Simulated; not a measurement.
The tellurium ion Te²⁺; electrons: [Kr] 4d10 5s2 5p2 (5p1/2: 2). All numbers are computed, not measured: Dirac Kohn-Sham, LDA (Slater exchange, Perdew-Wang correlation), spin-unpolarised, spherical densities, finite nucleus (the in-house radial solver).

Wanted: the large and small radial components of the 5p1/2 spinor.

The spinor has κ = 1: the large component has l = 1 and 3 radial nodes (r = 0.119, 0.363 and 0.970 bohr), the small one has l = 0. The small component carries 0.0086 % of the norm; ⟨r⟩ = 2.28 bohr and the eigenvalue is −23.1 eV.

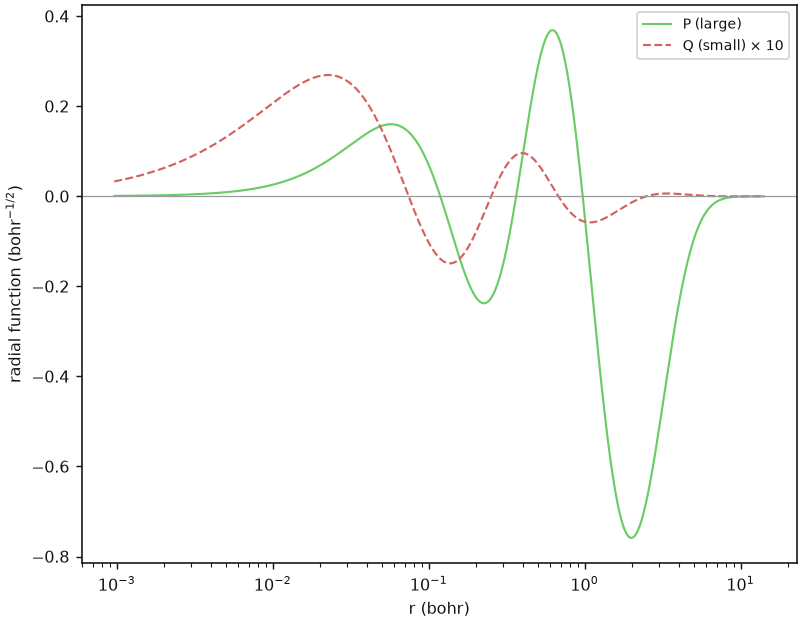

Time and hardware: the run behind this needed 0.14 s of wall time on one thread (processor not recorded).
